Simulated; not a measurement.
# Monte Carlo for the magnet GdIn

GdIn in the tetragonal space group P4/mmm; a = 3.830 Å and c = 3.640 Å. Exchange couplings were calculated with the PBEsol+U functional (a plane-wave cutoff of 420 eV and 10 × 5 × 12 k-points for the magnetic cell of 4 atoms), with U = 6 eV on Gd f, in the antiferromagnetic state. A classical Heisenberg model with these couplings (pairs out to 10.9 Å, 512 spins in a periodic cell) was then sampled by Monte Carlo. The order parameter is 1 when all spins follow the pattern of the state that the couplings come from.

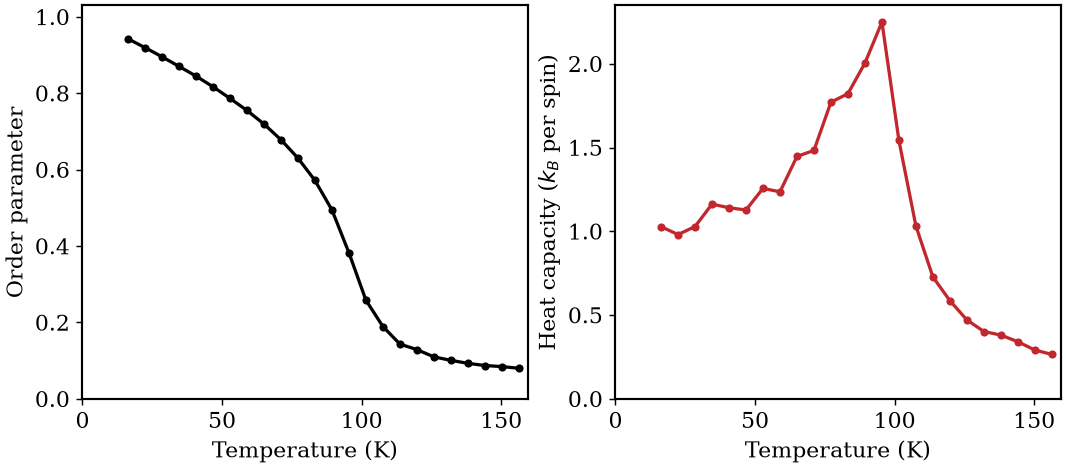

**Read the transition temperature off the plots.** The heat capacity is highest at 95 K, and the order parameter falls through one half at 89 K.

**Mean-field theory with the same couplings gives 136 K. How far is that from the simulation, and why?** It lies 42 % above the peak. Mean-field theory leaves out fluctuations; the small cell also moves the peak down by a few per cent.

The heat capacity tends to about 1 k_B per spin at low temperature, as it must for classical spins; real, quantum spins freeze out and it goes to zero. Whether the real crystal orders in this way isn't compared here.

Run time: 27 min on 4 threads of Arm Neoverse V1, shared host (SCF, exchange couplings and bands, from a saved state, PBEsol+U, spin-polarised, GdIn, 4 atoms, k-mesh 10×5×12, cutoff 420 eV). The earlier runs whose files it reads are not counted.
